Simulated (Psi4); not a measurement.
**CH2N2 (cyanamide) at TPSSh/def2-TZVP**

What is the energy change on altering one bond length of CH2N2 (cyanamide) at TPSSh/def2-TZVP? 

The calculation is run with Psi4 1.11.

**The experiment to reproduce.**

From NIST CCCBDB, for the gas: dipole moment 4.32 D.

The runs below are set against these values where they give the same quantity.

### 1 Starting point

The species is CH2N2 (5 atoms), meant as a singlet with charge 0. SMILES: `N#CN`. The shape is that of a PBE0-D4/def2-TZVP optimisation.

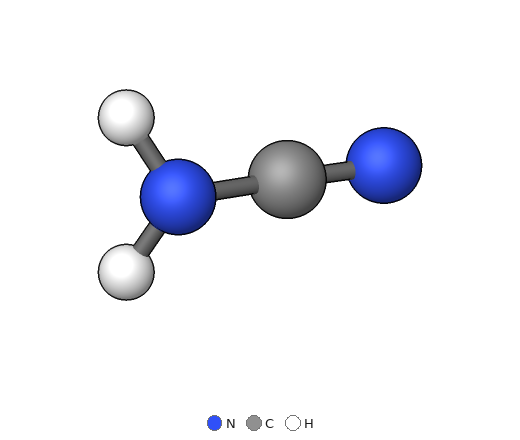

The structure, seen from a chosen angle (nitrogen blue, carbon grey, hydrogen white).

### 2 Energy and gradient at TPSSh/def2-TZVP

Contents of calc.inp:

```
memory 2.2 GB

molecule m {
  0 1
  N      0.447810    -1.270520     1.345510
  C      0.216740    -0.523780     0.496350
  N     -0.007960     0.313840    -0.518670
  H     -0.900000     0.205110    -0.976640
  H      0.243420     1.275350    -0.346570
  symmetry c1
  no_reorient
  no_com
}

set basis def2-TZVP
set puream true
set e_convergence 1e-09
set d_convergence 1e-08
set scf_type pk
set dft_radial_points 99
set dft_spherical_points 590

result, w = gradient('tpssh', return_wfn=True)
```

The run is started by

```bash
$ psi4 calc.inp calc.out -n 1
```

calc.out:

```text
Psi4 1.11 release

gradient() will perform analytic gradient computation.

   => Loading Basis Set <=

    Name: DEF2-TZVP
    Role: ORBITAL
    Keyword: BASIS

         ---------------------------------------------------------
                                   SCF
                              RKS Reference
                        1 Threads,   2098 MiB Core
         ---------------------------------------------------------

  ==> Geometry <==

    Molecular point group: c1
    Full point group: C1

    Geometry (in Angstrom), charge = 0, multiplicity = 1:

       Center              X                  Y                   Z               Mass
    ------------   -----------------  -----------------  -----------------  -----------------
         N            0.447810000000    -1.270520000000     1.345510000000    14.003074004430
         C            0.216740000000    -0.523780000000     0.496350000000    12.000000000000
         N           -0.007960000000     0.313840000000    -0.518670000000    14.003074004430
         H           -0.900000000000     0.205110000000    -0.976640000000     1.007825032230
         H            0.243420000000     1.275350000000    -0.346570000000     1.007825032230

  Running in c1 symmetry.

  Rotational constants: A =      8.56284  B =      0.25964  C =      0.25608 [cm^-1]
  Rotational constants: A = 256707.42300  B =   7783.84048  C =   7677.01953 [MHz]
  Nuclear repulsion =   59.596520300164052

  Charge       = 0
  Multiplicity = 1
  Electrons    = 22
  Nalpha       = 11
  Nbeta        = 11

  ==> Algorithm <==

  SCF Algorithm Type is PK.
  DIIS enabled.
  MOM disabled.
  Fractional occupation disabled.
  Guess Type is SAD.
  Energy threshold   = 1.00e-09
  Density threshold  = 1.00e-08
  Integral threshold = 1.00e-12

  ==> Primary Basis <==

  Basis Set: DEF2-TZVP
    Blend: DEF2-TZVP
    Number of shells: 41
    Number of basis functions: 105
    Number of Cartesian functions: 120
    Spherical Harmonics?: true
    Max angular momentum: 3

  ==> DFT Potential <==

   => LibXC <=

    Version 7.1.2

   => Composite Functional: TPSSH <=

    TPSSh Hyb-GGA Exchange-Correlation Functional

    Deriv               =              1
    GGA                 =           TRUE
    Meta                =           TRUE

    Exchange Hybrid     =           TRUE
    MP2 Hybrid          =          FALSE

   => Exchange Functionals <=

    0.9000   Tao, Perdew, Staroverov & Scuseria

   => Exact (HF) Exchange <=

    0.1000               HF

   => Correlation Functionals <=

    1.0000   Tao, Perdew, Staroverov & Scuseria

   => LibXC Density Thresholds  <==

    XC_HYB_MGGA_XC_TPSSH:  1.00E-15

   => Molecular Quadrature <=

    Radial Scheme          =       TREUTLER
    Pruning Scheme         =           NONE
    Nuclear Scheme         =       TREUTLER

    Blocking Scheme        =         OCTREE
    BS radius alpha        =              1
    Pruning alpha          =              1
    Radial Points          =             99
    Spherical Points       =            590
    Total Points           =         279816
    Total Blocks           =           2074
    Max Points             =            256
    Max Functions          =            104
    Weights Tolerance      =       1.00E-15

  ==> Integral Setup <==

  Using in-core PK algorithm.
   Calculation information:
      Number of atoms:                   5
      Number of AO shells:              41
      Number of primitives:             72
      Number of atomic orbitals:       120
      Number of basis functions:       105

      Integral cutoff                 1.00e-12
      Number of threads:                 1

  Performing in-core PK
  Using 30974790 doubles for integral storage.
  We computed 357497 shell quartets total.
  Whereas there are 371091 unique shell quartets.

  ==> DiskJK: Disk-Based J/K Matrices <==

    J tasked:                  Yes
    K tasked:                  Yes
    wK tasked:                  No
    Memory [MiB]:              927
    Schwarz Cutoff:          1E-12

  Cached 33.4% of DFT collocation blocks in 0.594 [GiB].

  Minimum eigenvalue in the overlap matrix is 1.6450383170E-04.
  Reciprocal condition number of the overlap matrix is 2.4778337575E-05.
    Using symmetric orthogonalization.

  ==> Pre-Iterations <==

  SCF Guess: Superposition of Atomic Densities via on-the-fly atomic UHF (no occupation information).

   -------------------------
    Irrep   Nso     Nmo
   -------------------------
     A        105     105
   -------------------------
    Total     105     105
   -------------------------

  ==> Iterations <==

                        Total Energy        Delta E     RMS |[F,P]|

   @RKS iter SAD:  -148.30438054633717   -1.48304e+02   0.00000e+00
   @RKS iter   1:  -148.55228904050190   -2.47908e-01   8.06018e-03 ADIIS/DIIS
   @RKS iter   2:  -148.24140639915348    3.10883e-01   1.06182e-02 ADIIS/DIIS
   @RKS iter   3:  -148.77287817505663   -5.31472e-01   3.89311e-03 ADIIS/DIIS
   @RKS iter   4:  -148.84507689493680   -7.21987e-02   8.23140e-04 ADIIS/DIIS
   @RKS iter   5:  -148.84765217886974   -2.57528e-03   2.90918e-04 ADIIS/DIIS
   @RKS iter   6:  -148.84804824717526   -3.96068e-04   4.10248e-05 DIIS
   @RKS iter   7:  -148.84805824500313   -9.99783e-06   5.87811e-06 DIIS
   @RKS iter   8:  -148.84805839251439   -1.47511e-07   8.49806e-07 DIIS
   @RKS iter   9:  -148.84805839652637   -4.01198e-09   1.80211e-07 DIIS
   @RKS iter  10:  -148.84805839668721   -1.60838e-10   3.80312e-08 DIIS
   @RKS iter  11:  -148.84805839669497   -7.75913e-12   2.57084e-09 DIIS
  Energy and wave function converged.

  ==> Post-Iterations <==

   Electrons on quadrature grid:
      Ntotal   =   21.9999999853 ; deviation = -1.474e-08

    Orbital Energies [Eh]
    ---------------------

    Doubly Occupied:

       1A    -14.314391     2A    -14.234979     3A    -10.168587
       4A     -0.952427     5A     -0.863650     6A     -0.588573
       7A     -0.551297     8A     -0.391585     9A     -0.342181
      10A     -0.321597    11A     -0.265350

    Virtual:

      12A     -0.004669    13A      0.013777    14A      0.065050
      15A      0.076956    16A      0.116105    17A      0.208453
      18A      0.219352    19A      0.244404    20A      0.248807
      21A      0.319680    22A      0.353483    23A      0.375454
      24A      0.386897    25A      0.442771    26A      0.444837
      27A      0.490554    28A      0.496756    29A      0.576148
      30A      0.648062    31A      0.648997    32A      0.720486
      33A      0.846821    34A      0.872708    35A      0.896522
      36A      1.098611    37A      1.139453    38A      1.232837
      39A      1.264977    40A      1.268772    41A      1.347212
      42A      1.365462    43A      1.395200    44A      1.418157
      45A      1.419676    46A      1.472230    47A      1.633433
      48A      1.682526    49A      1.710978    50A      1.802744
      51A      1.854700    52A      1.918698    53A      1.945793
      54A      2.171319    55A      2.218208    56A      2.220257
      57A      2.303488    58A      2.337613    59A      2.391662
      60A      2.521301    61A      2.618327    62A      2.642158
      63A      2.650971    64A      2.707318    65A      2.759936
      66A      2.835629    67A      2.863410    68A      2.916571
      69A      2.923626    70A      2.997163    71A      3.139729
      72A      3.203293    73A      3.312493    74A      3.362335
      75A      3.392663    76A      3.677178    77A      3.949130
      78A      4.011319    79A      4.015554    80A      4.230718
      81A      4.348340    82A      4.372084    83A      4.531839
      84A      4.542699    85A      4.620574    86A      4.659721
      87A      4.708446    88A      4.713553    89A      4.787536
      90A      4.809319    91A      4.822693    92A      4.881581
      93A      5.001987    94A      5.286054    95A      5.341571
      96A      5.493040    97A      5.561097    98A      5.656016
      99A      5.883311   100A      5.887159   101A      5.934525
     102A      6.543228   103A     23.097581   104A     31.995878
     105A     32.325560

    Final Occupation by Irrep:
              A
    DOCC [    11 ]
    NA   [    11 ]
    NB   [    11 ]

  @RKS Final Energy:  -148.84805839669497

   => Energetics <=

    Nuclear Repulsion Energy =             59.5965203001640518
    One-Electron Energy =                -318.5154430534327048
    Two-Electron Energy =                 128.1353961177174483
    DFT Exchange-Correlation Energy =     -18.0645317611437690
    Empirical Dispersion Energy =           0.0000000000000000
    VV10 Nonlocal Energy =                  0.0000000000000000
    Total Energy =                       -148.8480583966949666

Computation Completed

Properties will be evaluated at   0.000000,   0.000000,   0.000000 [a0]

Properties computed using the SCF density matrix

 Multipole Moments:

 ------------------------------------------------------------------------------------
     Multipole            Electronic (a.u.)      Nuclear  (a.u.)        Total (a.u.)
 ------------------------------------------------------------------------------------

 L = 1.  Multiply by 2.5417464519 to convert [e a0] to [Debye]
 Dipole X            :         -7.6746246            7.0350913           -0.6395332
 Dipole Y            :         17.1175437          -15.7961829            1.3213608
 Dipole Z            :        -15.1487195           14.0647969           -1.0839226
 Magnitude           :                                                    1.8247974

 ------------------------------------------------------------------------------------

	total time  =         44 seconds =       0.73 minutes

         ------------------------------------------------------------
                                   SCF GRAD
         ------------------------------------------------------------

  ==> Geometry <==

    Molecular point group: c1
    Full point group: C1

    Geometry (in Angstrom), charge = 0, multiplicity = 1:

       Center              X                  Y                   Z               Mass
    ------------   -----------------  -----------------  -----------------  -----------------
         N            0.447810000000    -1.270520000000     1.345510000000    14.003074004430
         C            0.216740000000    -0.523780000000     0.496350000000    12.000000000000
         N           -0.007960000000     0.313840000000    -0.518670000000    14.003074004430
         H           -0.900000000000     0.205110000000    -0.976640000000     1.007825032230
         H            0.243420000000     1.275350000000    -0.346570000000     1.007825032230

  Nuclear repulsion =   59.596520300164052

  ==> Basis Set <==

  Basis Set: DEF2-TZVP
    Blend: DEF2-TZVP
    Number of shells: 41
    Number of basis functions: 105
    Number of Cartesian functions: 120
    Spherical Harmonics?: true
    Max angular momentum: 3

  ==> DirectJKGrad: Integral-Direct SCF Gradients <==

    Gradient:                    1
    J tasked:                  Yes
    K tasked:                  Yes
    wK tasked:                  No
    Integrals threads:           1
    Schwarz Cutoff:          1E-12

  ==> DFT Potential <==

   => LibXC <=

    Version 7.1.2

   => Composite Functional: TPSSH <=

    TPSSh Hyb-GGA Exchange-Correlation Functional

    Deriv               =              1
    GGA                 =           TRUE
    Meta                =           TRUE

    Exchange Hybrid     =           TRUE
    MP2 Hybrid          =          FALSE

   => Exchange Functionals <=

    0.9000   Tao, Perdew, Staroverov & Scuseria

   => Exact (HF) Exchange <=

    0.1000               HF

   => Correlation Functionals <=

    1.0000   Tao, Perdew, Staroverov & Scuseria

   => LibXC Density Thresholds  <==

    XC_HYB_MGGA_XC_TPSSH:  1.00E-15

   => Molecular Quadrature <=

    Radial Scheme          =       TREUTLER
    Pruning Scheme         =           NONE
    Nuclear Scheme         =       TREUTLER

    Blocking Scheme        =         OCTREE
    BS radius alpha        =              1
    Pruning alpha          =              1
    Radial Points          =             99
    Spherical Points       =            590
    Total Points           =         279816
    Total Blocks           =           2074
    Max Points             =            256
    Max Functions          =            104
    Weights Tolerance      =       1.00E-15

  -Total Gradient:
     Atom            X                  Y                   Z
    ------   -----------------  -----------------  -----------------
       1       -0.002774208721     0.008314994862    -0.009087694564
       2        0.001989323642    -0.004794448442     0.004530172404
       3       -0.001019444265    -0.001070911349     0.003653813059
       4        0.002065297309    -0.000139619076     0.001091815464
       5       -0.000259831921    -0.002310656455    -0.000189084895

	total time  =         11 seconds =       0.18 minutes

    Psi4 run time: 0:00:54.96
```

Run time: 57 s. Hardware: 1 thread of Intel Xeon Platinum 8259CL at 2.50GHz (Skylake/Cascade Lake), shared host; peak memory 1.1 GiB.

(Part 1 of 2 ends here.)
